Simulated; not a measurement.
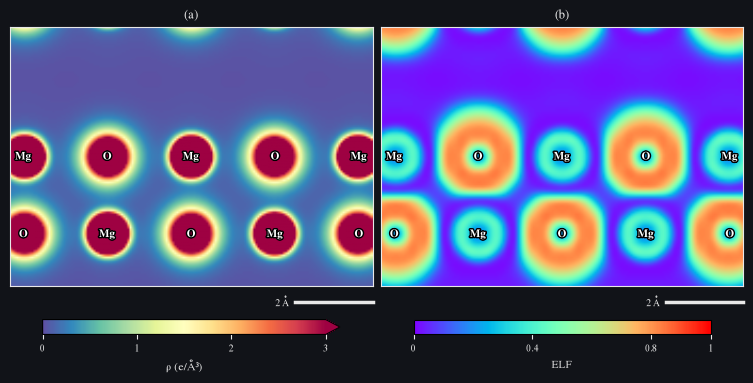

The picture shows: MgO. (a) valence pseudo-density; (b) electron localisation function on the (110) plane of the conventional cell.

Space group P6₃/mmc; a structure from a database of computed crystals, not necessarily the ambient phase.

These are results of DFT PBE, scalar-relativistic, plane waves, PAW, not measurements.

### Describe what can be read from this map.

- Atoms in the plane: Mg and O.
- Mg–O (2.01 Å): ρ at the midpoint is about 0.42 e/Å³; the ELF peaks at about 0.85 in the valence shell of O, 0.7 Å from its nucleus, and is about 0.35 at the midpoint; an ionic contact with no shared pair.
- Mg–O (2.17 Å): the density is about 0.29 e/Å³ at the midpoint; the ELF peaks at about 0.80 in the valence shell of O, 0.7 Å from its nucleus, and is about 0.35 at the midpoint: a closed-shell, largely ionic contact.
- Between the atoms the lowest density in this plane is 0.02 e/Å³.

### Metal or insulator at this level of theory?

It is gapped, with a Kohn–Sham gap of 3.2 eV on the k-point mesh (the band edges may lie off the mesh, which would make the gap smaller).

The PBE single point behind this (4 atoms in its input) needed 3.6 s of wall time on one thread of Arm Neoverse V2, with a peak memory of 0.32 GiB. Launch command: `dft run input.yaml --threads 1 --pin off --max-ram 2048MiB --backend cpu --events-out ev --progress --plain --runs-dir out`. The host was shared with other jobs. The program was a development build.
